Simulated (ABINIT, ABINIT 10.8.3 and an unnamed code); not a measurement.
# AlBiO3 (R3c): Bethe-Salpeter spectra with ABINIT

Aim: the absorption spectrum of AlBiO3 (R3c) with electron-hole interaction, and what each part of the kernel does.

Calculated with ABINIT 10.8.3 and the unnamed code; LDA and many-body steps on it, plane waves.

## Step 1: The starting structure

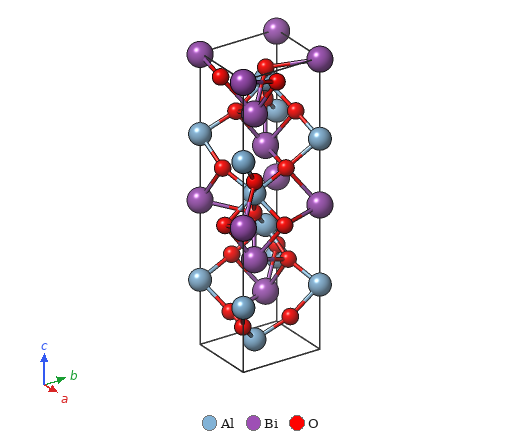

The starting structure, seen slightly off an axis (aluminium light blue, bismuth purple, oxygen red). This picture shows the conventional cell, with its axes. Bonds to atoms that aren't drawn are left out. Some periodic images of atoms are drawn too.

The cell and positions are those that the Materials Project relaxed with its own functionals (PBE, PBE+U or r2SCAN), kept fixed. Spin-orbit coupling is left out unless a step names it.

## Step 2: Empty states on the mesh, 2×2×2 mesh, 107 bands

This step: ABINIT 10.8.3; DFT, LDA, plane waves, norm-conserving pseudopotentials.

The sums over transitions need many empty states on a uniform mesh; this step solves for them.

run.abi reads:

```
acell 3*1.0 Angstrom
rprim 
  2.707567034593 1.563214556293 4.476274562592
  -2.707567034593 1.563214556293 4.476274562592
  0.000000000000 -3.126429112520 4.476274562616
ntypat 3
znucl 13 83 8
natom 10
typat 1 1 2 2 3 3 3 3 3 3
xred 
  0.278610000000 0.278610000000 0.278610000000
  0.778610000000 0.778610000000 0.778610000000
  0.005585000000 0.005585000000 0.005585000000
  0.505585000000 0.505585000000 0.505585000000
  0.549875000000 0.084381000000 0.985051000000
  0.049875000000 0.485051000000 0.584381000000
  0.985051000000 0.549875000000 0.084381000000
  0.485051000000 0.584381000000 0.049875000000
  0.584381000000 0.049875000000 0.485051000000
  0.084381000000 0.985051000000 0.549875000000
pp_dirpath "pseudos"
pseudos "Al.upf, Bi.upf, O.upf"
ecut 42
ngkpt 2 2 2
nshiftk 1
shiftk 0 0 0
kptopt 1
chksymbreak 0
iscf -2
irdden 1
istwfk *1
nband 107
nbdbuf 8
tolwfr 1e-09
nstep 60
prtvol 0
indata_prefix "in"
outdata_prefix "out"
tmpdata_prefix "tmp"
```

Started as:

```sh
$ OMP_NUM_THREADS=1 mpirun -n 4 abinit run.abi > log
```

Numbers of over 12 decimals in the logs are rounded to 6 here.

The program printed:

```text
.Version 10.8.3 of ABINIT. v10.8.2 released Aug 2026.

 Symmetries : space group R3 c (#161); Bravais hR (rhombohedral)
[... echo of the input left out ...]
== DATASET  1 ==================================================================
-   mpi_nproc: 4, omp_nthreads: 1 (-1 if OMP is not activated)

--- !DatasetInfo
iteration_state: {dtset: 1, }
dimensions: {natom: 10, nkpt: 4, mband: 107, nsppol: 1, nspinor: 1, nspden: 1, mpw: 9984, }
cutoff_energies: {ecut:  42.0, pawecutdg:  -1.0, }
[...]
1.17775    1.18880    1.19845    1.19845    1.23399    1.23399    1.26011    1.32510
   1.32510    1.36095    1.36095    1.39148    1.43871    1.44075    1.44075    1.47851
   1.47877    1.48394    1.49562
 prteigrs : prtvol=0 or 1, do not print more k-points.

== END DATASET(S) ==============================================================
================================================================================

 -outvars: echo values of variables after computation  --------
            nband         107
             nkpt           4
          spgroup         161
 [... the other variables as echoed above ...]

 Calculation completed.
```

Run time: 43 s. Hardware: 4 MPI ranks of Arm Neoverse V1, shared host; peak memory 0.46 GiB.

This step gave:

```yaml
gap: 2.979 eV
k_of_the_valence_top: 0.5, 0.5, 0
k_of_the_conduction_bottom: 0.5, 0.5, 0
least_direct_gap: 2.979 eV
k_points_computed: 4
lowest_point_of_the_top_converged_band_above_the_valence_top: 29.18 eV
```

On this mesh the gap is 2.979 eV.

The density comes from a self-consistent run that is not shown.

## Step 3: Screening, 2×2×2 mesh, 99 bands, screening to 98 eV

The RPA dielectric matrix is built and inverted for each q.

This step: RPA screening on LDA, plane waves, norm-conserving pseudopotentials.

Changes to run.abi since step 2:

```diff
@@ -28,10 +28,11 @@
 chksymbreak 0
-iscf -2
-irdden 1
 istwfk *1
-nband 107
-nbdbuf 8
-tolwfr 1e-09
-nstep 60
-prtvol 0
+occopt 1
+irdwfk 1
+optdriver 3
+nband 99
+ecuteps 3.6
+inclvkb 2
+awtr 1
+symchi 1
 indata_prefix "in"
```

The program printed:

```text
.Version 10.8.3 of ABINIT. v10.8.2 released Aug 2026.

 Symmetries : space group R3 c (#161); Bravais hR (rhombohedral)
[... echo of the input left out ...]
== DATASET  1 ==================================================================
-   mpi_nproc: 4, omp_nthreads: 1 (-1 if OMP is not activated)

--- !DatasetInfo
iteration_state: {dtset: 1, }
dimensions: {natom: 10, nkpt: 4, mband: 99, nsppol: 1, nspinor: 1, nspden: 1, mpw: 9984, }
cutoff_energies: {ecut:  42.0, pawecutdg:  -1.0, }
[...]
--------------------------------------------------------------------------------
[... chi0 elements left out ...]
 For q-point:  0.000010 0.000020 0.000030
  dielectric constant =   7.6292
  dielectric constant without local fields =   8.3973

  Average fulfillment of the sum rule on Im[epsilon] for q-point    1 :     32.07  [%]
[... wings left out ...]
  q-point number  2        q = ( 0.500000, 0.000000, 0.000000) [r.l.u.]
--------------------------------------------------------------------------------
[... chi0 elements left out ...]
  Average fulfillment of the sum rule on Im[epsilon] for q-point    2 :     40.25  [%]

 [... 2 further q-points ...]
```

Elapsed: 44 s, on 4 MPI ranks; peak memory 1.8 GiB.

Numbers from this step:

| Item | Value |
| --- | --- |
| ε∞ with local fields, on this mesh, along the program's q direction | 7.629 |
| the same without local fields | 8.397 |
| plasma frequency | 32.67 eV |
| plane waves in the screening matrix | 259 |

Local fields lower ε∞ by 9 %. On a Γ-centred mesh this coarse the value itself is usually too large, while a short band sum pulls it down.

## Step 4: Self-energy, 2×2×2 mesh, 99 bands, screening to 98 eV

The self-energy is evaluated for the states that the input lists, and the levels follow from it, in one-shot runs by the linearised quasiparticle equation.

This step: G0W0 on LDA, plane waves, norm-conserving pseudopotentials.

Changes to run.abi since step 3:

```diff
@@ -31,8 +31,17 @@
 irdwfk 1
-optdriver 3
+optdriver 4
 nband 99
+gwcalctyp 0
+ecutsigx 42
+symsigma 1
+nkptgw 2
+kptgw 
+  0.5000000000 0.5000000000 0.0000000000
+  0.0000000000 0.0000000000 0.0000000000
+bdgw 
+  43 46
+  42 46
 ecuteps 3.6
-inclvkb 2
-awtr 1
-symchi 1
+irdscr 1
+ppmodel 1
 indata_prefix "in"
```

The program printed:

```text
.Version 10.8.3 of ABINIT. v10.8.2 released Aug 2026.

 Symmetries : space group R3 c (#161); Bravais hR (rhombohedral)
[... echo of the input left out ...]
== DATASET  1 ==================================================================
-   mpi_nproc: 4, omp_nthreads: 1 (-1 if OMP is not activated)

--- !DatasetInfo
iteration_state: {dtset: 1, }
dimensions: {natom: 10, nkpt: 4, mband: 99, nsppol: 1, nspinor: 1, nspden: 1, mpw: 9984, }
cutoff_energies: {ecut:  42.0, pawecutdg:  -1.0, }
[...]
Band     E0 <VxcDFT>   SigX SigC(E0)      Z dSigC/dE  Sig(E)    E-E0       E
[...]
45  13.812 -15.512 -10.176  -2.848   0.830  -0.205 -13.448   2.065  15.876
       46  13.812 -15.512 -10.176  -2.848   0.830  -0.205 -13.448   2.065  15.876

== END DATASET(S) ==============================================================
================================================================================

 -outvars: echo values of variables after computation  --------
           etotal      0.0000000000E+00
            nband          99
             nkpt           4
          spgroup         161
 [... the other variables as echoed above ...]

 Calculation completed.
```

It took 9.3 s on 4 MPI ranks; peak memory 1.2 GiB.

Numbers from this step:

| Item | Value |
| --- | --- |
| G0W0 gap on the points computed | 3.978 eV |
| starting gap on the mesh | 2.979 eV |
| k of the valence top | 0.5, 0.5, 0 |
| k of the conduction bottom | 0.5, 0.5, 0 |
| least direct G0W0 gap on the computed points | 3.978 eV |

The gap on the mesh goes from 2.98 eV to 3.98 eV, a correction of +1.00 eV.

The gap opens by 0.999 eV; the next steps shift the empty bands rigidly by 0.999 eV.

## Step 5: Excitons

Light makes an electron and a hole together. The Bethe-Salpeter equation adds their screened attraction and their exchange, in a window of bands around the gap.

This step: Bethe-Salpeter equation on LDA with a scissors shift, plane waves, norm-conserving pseudopotentials.

Changes to run.abi since step 4:

```diff
@@ -31,17 +31,17 @@
 irdwfk 1
-optdriver 4
-nband 99
-gwcalctyp 0
-ecutsigx 42
-symsigma 1
-nkptgw 2
-kptgw 
-  0.5000000000 0.5000000000 0.0000000000
-  0.0000000000 0.0000000000 0.0000000000
-bdgw 
-  43 46
-  42 46
+optdriver 99
+bs_calctype 1
+mbpt_sciss 0.999 eV
+bs_loband 28
+nband 51
+bs_exchange_term 1
+bs_coulomb_term 11
+bs_coupling 0
+bs_algorithm 1
+bs_freq_mesh 0 10 0.1 eV
+zcut 0.15 eV
 ecuteps 3.6
+ecutwfn 21
+inclvkb 2
 irdscr 1
-ppmodel 1
 indata_prefix "in"
```

The program printed:

```text
.Version 10.8.3 of ABINIT. v10.8.2 released Aug 2026.

 Symmetries : space group R3 c (#161); Bravais hR (rhombohedral)
[... echo of the input left out ...]
== DATASET  1 ==================================================================
-   mpi_nproc: 4, omp_nthreads: 1 (-1 if OMP is not activated)

--- !DatasetInfo
iteration_state: {dtset: 1, }
dimensions: {natom: 10, nkpt: 4, mband: 51, nsppol: 1, nspinor: 1, nspden: 1, mpw: 3540, }
cutoff_energies: {ecut:  21.0, pawecutdg:  -1.0, }
electrons: {nelect:   8.80000000E+01, charge:   0.00000000E+00, occopt:   1.00000000E+00, tsmear:   1.00000000E-02, }

 Exciton: Calculation of dielectric properties by solving the Bethe-Salpeter equation
 in frequency domain and reciprocal space on a transitions basis set.
 Based on a program developed by L. Reining, V. Olevano, F. Sottile,
 S. Albrecht, and G. Onida. Incorporated in ABINIT by M. Giantomassi.

.Using double precision arithmetic ; gwpc =  8

[... cell and pseudopotentials left out ...]
--------------------------------------------------------------------------------

 ==== K-mesh for the wavefunctions ====
 Number of points in the irreducible wedge :     4
[... list of points left out ...]
 Together with  6 symmetry operations and time-reversal symmetry
 yields     8 points in the full Brillouin Zone.

 ==== Q-mesh for the screening function ====
 Number of points in the irreducible wedge :     4
[... list of points left out ...]
 Together with  6 symmetry operations and time-reversal symmetry
 yields     8 points in the full Brillouin Zone.

 vcoul_init : cutoff-mode = AUXILIARY_FUNCTION
 q-points for optical limit:   1
     1)      0.000010    0.000020    0.000030
 setmesh: FFT mesh size selected  =    30x   30x   30
          total number of points  =        27000

 ==== Fundamental parameters for the solution of the Bethe-Salpeter equation: ====
 Algorithm: Direct diagonalization.
 Dimension of the v, W matrices,  npweps  = 259
 Cutoff for the wavefunctions,    npwwfn  = 3533
 Number of k-points in the IBZ,   nkibz   = 4
 Highest empty band included,     nband   = 51
 === Spin UP ===
 Number of resonant transitions          952
 Lowest occupied state                   28
 Highest occupied state                  44
 Lowest unoccupied state                 45
 Highest unoccupied state                51
 Minimum frequency [eV]           Emin    =   0.00
 Maximum frequency [eV]           Emax    =  10.00
 Frequency step [eV]              dE      =   0.10
 Lorentzian broadening [eV]       eta     =   0.15
 RPA L0 with KS energies and KS wavefunctions
 Scissors operator energy [eV] =          1.00
 Local fields effects (v term) included
 Excitonic effects (W term) included
 Full W_GG' included
 W is read from an external SCR file
 Resonant-only calculation (Hermitian case)

 Calculating epsilon_Macro(q-->0,w), along the following directions:
 q = (  1.331591  0.000000  0.000000) [r.l.u.]
 q = (  0.000000  1.331591  0.000000) [r.l.u.]
 q = (  0.000000  0.000000  1.331591) [r.l.u.]
 q = (  0.814326 -0.814326  0.000000) [r.l.u.]
 q = (  0.470151  0.470151 -0.940302) [r.l.u.]
 q = (  1.346281  1.346281  1.346281) [r.l.u.]
 Number of electrons calculated from density =   87.9473; Expected =   88.0000
 average of density, n =  0.114646
 r_s =    1.2770
 omega_plasma =   32.6615 [eV]

. Writing resonant excitonic Hamiltonian on file out_BSR; file size=   0.01 [Gb].
 Direct diagonalization of the resonant excitonic Hamiltonian, Matrix size= 952
. Using LAPACK sequential version.
 Excitonic eigenvalues in eV up to n=   32
   3.51109   3.51116   3.52419   4.04890   4.10647   4.10683   4.11032   4.13118
   4.15832   4.19250   4.26162   4.26190   4.31713   4.53100   4.53145   4.54876
   4.54908   4.58842   4.59055   4.60402   4.60420   4.61244   4.61253   4.61892
   4.63042   4.63081   4.65207   4.65838   4.66927   4.68376   4.68392   4.90024

 First excitonic eigenvalue=    3.51 [eV]
 Last  excitonic eigenvalue=   15.26 [eV]

 GW  direct gap       3.98  0.00 [eV]
 EXC direct gap       3.51  0.00 [eV]
 EXC binding energy   0.47  0.00 [eV]

 Excitonic eigenvalues up to the GW energy gap [eV]
  1 (  3.51  0.00)
  2 (  3.51  0.00)
  3 (  3.52  0.00)

 Macroscopic dielectric function:
 omega [eV] <KS_RPA_nlf>  <GW_RPA_nlf>  <BSE>
   0.0000   7.0620   0.0000   5.9987   0.0000   6.7580   0.0000
   0.1000   7.0651   0.0093   6.0003   0.0048   6.7606   0.0078
   0.2000   7.0744   0.0187   6.0051   0.0096   6.7684   0.0156
   0.3000   7.0900   0.0283   6.0132   0.0145   6.7813   0.0235
   0.4000   7.1120   0.0381   6.0244   0.0194   6.7996   0.0316
   0.5000   7.1406   0.0483   6.0390   0.0245   6.8232   0.0399
   0.6000   7.1760   0.0588   6.0570   0.0296   6.8525   0.0485
   0.7000   7.2186   0.0699   6.0784   0.0350   6.8876   0.0574
   0.8000   7.2687   0.0817   6.1034   0.0404   6.9287   0.0667
   0.9000   7.3268   0.0943   6.1322   0.0461   6.9761   0.0766

 Writing KS-RPA macroscopic dielectric function without local fields to file: out_RPA_NLF_MDF
 Writing GW-RPA macroscopic dielectric function without local fields to file: out_GW_NLF_MDF
 Writing EXC Macroscopic dielectric function to file: out_EXC_MDF

== END DATASET(S) ==============================================================
================================================================================

 -outvars: echo values of variables after computation  --------
           etotal      0.0000000000E+00
            nband          51
             nkpt           4
          spgroup         161
 [... the other variables as echoed above ...]

 Calculation completed.
```

Elapsed: 58 s, on 4 MPI ranks; peak memory 0.56 GiB.

This step gave:

| Quantity | Value |
| --- | --- |
| direct gap of the transition levels | 3.978 eV |
| transitions in the window | 952 |
| first strong exciton (over a fiftieth of the strongest listed) | 3.511 eV |
| lowest state | 3.511 eV |
| binding of the lowest state below the direct gap | 0.4669 eV |
| Coulomb term of one mesh cell | 0.5533 eV |

The binding is 0.84 times the screened Coulomb term of one mesh cell (0.55 eV), so it is not shown settled.

The lowest state lies at 3.511 eV, 0.467 eV under the direct gap.

Lines within 3 meV are set at the lowest of them, and the highest group, which the list may cut short, is left out; lines within 3 meV are set at the lowest of them, and the highest group, which the list may cut short, is left out. Exciton lines, with heights relative to the strongest:

| position (eV) | lines merged | oscillator strength, relative |
| --- | --- | --- |
| 3.511 | 2 | 100 |
| 3.524 | 1 | 41 |
| 4.049 | 1 | 49 |
| 4.106 | 2 | 0.9 |
| 4.110 | 1 | 0.0 |
| 4.131 | 1 | 20 |
| 4.158 | 1 | 0.0 |
| 4.192 | 1 | 0.0 |
| 4.262 | 2 | 14 |
| 4.317 | 1 | 0.0 |

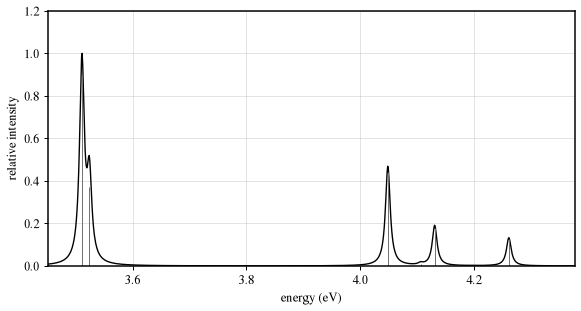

The exciton spectrum, broadened with Lorentzians of width 0.010 eV; bars mark the lines.

The ε₂ has structure finer than the step of the table below, so its rows give means over 0.5 eV, whole bins alone (the curve runs from 0 to 10 eV). Peaks (eV: height): BSE 3.50: 14.2, 4.60: 19.8, 6.00: 11.2; no electron-hole interaction 4.00: 9.10, 5.10: 16.5, 5.90: 13.5, 6.50: 10.4, 7.80: 9.81; Kohn-Sham, no shift 3.00: 9.10, 4.10: 16.5, 4.90: 13.5, 5.50: 10.4, 6.80: 9.80.

Mean over the three Cartesian directions of q; broadening 0.15 eV; transition window only. Limits: finite bands, cutoff and mesh; no spin-orbit coupling; coarse k mesh; exciton not shown settled in the k mesh. ε₂ against photon energy; means over each step:

| photon energy (eV) | BSE | no electron-hole interaction | Kohn-Sham, no shift |
| --- | --- | --- | --- |
| 0.5 | 0.0406 | 0.0248 | 0.0491 |
| 1.0 | 0.0888 | 0.0528 | 0.110 |
| 1.5 | 0.157 | 0.0884 | 0.206 |
| 2.0 | 0.274 | 0.140 | 0.413 |
| 2.5 | 0.545 | 0.230 | 1.39 |
| 3.0 | 1.81 | 0.433 | 6.00 |
| 3.5 | 9.23 | 1.41 | 5.29 |
| 4.0 | 7.88 | 6.01 | 12.0 |
| 4.5 | 14.5 | 5.31 | 11.1 |
| 5.0 | 10.8 | 12.0 | 9.74 |
| 5.5 | 8.54 | 11.1 | 8.50 |
| 6.0 | 8.61 | 9.73 | 7.75 |
| 6.5 | 5.72 | 8.50 | 6.79 |
| 7.0 | 4.55 | 7.75 | 7.46 |
| 7.5 | 4.64 | 6.80 | 5.02 |
| 8.0 | 3.60 | 7.45 | 3.14 |
| 8.5 | 2.27 | 5.02 | 1.94 |
| 9.0 | 1.47 | 3.14 | 1.22 |
| 9.5 | 1.50 | 1.94 | 1.55 |

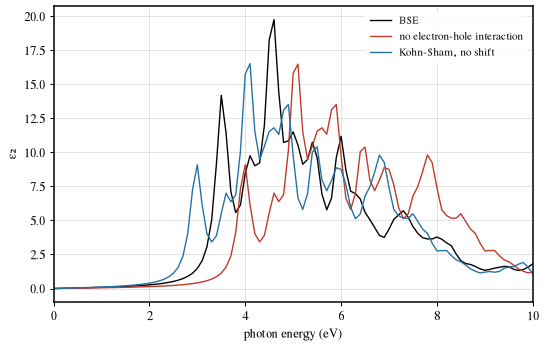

ε₂ against photon energy.

## Step 6: Triplet (no exchange term)

Changes to run.abi since step 5:

```diff
@@ -34,5 +34,5 @@
 mbpt_sciss 0.999 eV
-bs_loband 28
-nband 51
-bs_exchange_term 1
+bs_loband 33
+nband 50
+bs_exchange_term 0
 bs_coulomb_term 11
@@ -40,3 +40,3 @@
 bs_algorithm 1
-bs_freq_mesh 0 10 0.1 eV
+bs_freq_mesh 0 8 0.05 eV
 zcut 0.15 eV
```

The program printed:

```text
.Version 10.8.3 of ABINIT. v10.8.2 released Aug 2026.

 Symmetries : space group R3 c (#161); Bravais hR (rhombohedral)
[... echo of the input left out ...]
== DATASET  1 ==================================================================
-   mpi_nproc: 4, omp_nthreads: 1 (-1 if OMP is not activated)

--- !DatasetInfo
iteration_state: {dtset: 1, }
dimensions: {natom: 10, nkpt: 4, mband: 50, nsppol: 1, nspinor: 1, nspden: 1, mpw: 3540, }
cutoff_energies: {ecut:  21.0, pawecutdg:  -1.0, }
electrons: {nelect:   8.80000000E+01, charge:   0.00000000E+00, occopt:   1.00000000E+00, tsmear:   1.00000000E-02, }

 Exciton: Calculation of dielectric properties by solving the Bethe-Salpeter equation
 in frequency domain and reciprocal space on a transitions basis set.
 Based on a program developed by L. Reining, V. Olevano, F. Sottile,
 S. Albrecht, and G. Onida. Incorporated in ABINIT by M. Giantomassi.

.Using double precision arithmetic ; gwpc =  8

[... cell and pseudopotentials left out ...]
--------------------------------------------------------------------------------

 ==== K-mesh for the wavefunctions ====
 Number of points in the irreducible wedge :     4
[... list of points left out ...]
 Together with  6 symmetry operations and time-reversal symmetry
 yields     8 points in the full Brillouin Zone.

 ==== Q-mesh for the screening function ====
 Number of points in the irreducible wedge :     4
[... list of points left out ...]
 Together with  6 symmetry operations and time-reversal symmetry
 yields     8 points in the full Brillouin Zone.

 vcoul_init : cutoff-mode = AUXILIARY_FUNCTION
 q-points for optical limit:   1
     1)      0.000010    0.000020    0.000030
 setmesh: FFT mesh size selected  =    30x   30x   30
          total number of points  =        27000

[...]
q = (  1.346281  1.346281  1.346281) [r.l.u.]
 Number of electrons calculated from density =   87.9473; Expected =   88.0000
 average of density, n =  0.114646
 r_s =    1.2770
 omega_plasma =   32.6615 [eV]

. Writing resonant excitonic Hamiltonian on file out_BSR; file size=   0.00 [Gb].
 Direct diagonalization of the resonant excitonic Hamiltonian, Matrix size= 576
. Using LAPACK sequential version.
 Excitonic eigenvalues in eV up to n=   32
   3.45711   3.45720   3.46558   3.98244   4.01101   4.05221   4.05239   4.09784
   4.09989   4.14317   4.15450   4.15509   4.28184   4.42039   4.42072   4.44791
   4.45965   4.47772   4.47837   4.56389   4.56399   4.56803   4.56810   4.58523
   4.61129   4.61140   4.63694   4.63715   4.63820   4.64421   4.64908   4.83252

 First excitonic eigenvalue=    3.46 [eV]
 Last  excitonic eigenvalue=   11.78 [eV]

 GW  direct gap       3.98  0.00 [eV]
 EXC direct gap       3.46  0.00 [eV]
 EXC binding energy   0.52  0.00 [eV]

 Excitonic eigenvalues up to the GW energy gap [eV]
  1 (  3.46  0.00)
  2 (  3.46  0.00)
  3 (  3.47  0.00)

 Macroscopic dielectric function:
 omega [eV] <KS_RPA_nlf>  <GW_RPA_nlf>  <BSE>
   0.0000   6.7439   0.0000   5.7110   0.0000   6.8613   0.0000
   0.0500   6.7447   0.0046   5.7114   0.0024   6.8620   0.0045
   0.1000   6.7470   0.0092   5.7126   0.0047   6.8643   0.0091
[...]
0.4000   6.7933   0.0377   5.7362   0.0191   6.9099   0.0370
   0.4500   6.8066   0.0426   5.7430   0.0216   6.9230   0.0419

 Writing KS-RPA macroscopic dielectric function without local fields to file: out_RPA_NLF_MDF
 Writing GW-RPA macroscopic dielectric function without local fields to file: out_GW_NLF_MDF
 Writing EXC Macroscopic dielectric function to file: out_EXC_MDF

== END DATASET(S) ==============================================================
================================================================================

 -outvars: echo values of variables after computation  --------
           etotal      0.0000000000E+00
            nband          50
             nkpt           4
          spgroup         161
 [... the other variables as echoed above ...]

 Calculation completed.
```

Elapsed: 26 s, on 4 MPI ranks; peak memory 0.56 GiB; 1.7 min of CPU time.

The lowest triplet lies at 3.457 eV; without spin-orbit coupling triplets are dark, so no spectrum is read.

[end of part 1 of 2]

[Paths, hosts, dates, memory and timing lines, banners, echoed tables and standing remarks are left out of the program output.]

[Logs are printed without paths, hosts, clocks, repeated set-up lines and the standing remarks that a program may print on its own settings, such as how far it seeks lower states.]

[Runs of the session that timed out or met a known fault of the program may be left out.]

[Hosts, paths, dates, database ids (printed as entryN), source tags and the programs' standing remarks are cut or masked in the printed files.]

[G0W0 gaps are taken among the corrected bands and points alone; a level outside them can change the order at an edge.]

[Where the unnamed code stands beside ABINIT at settings called matched, ABINIT's density can come from a denser mesh and the files from another edition; pairs whose starting gaps differed by over 0.03 eV were left out, so agreement reads better than it is.]
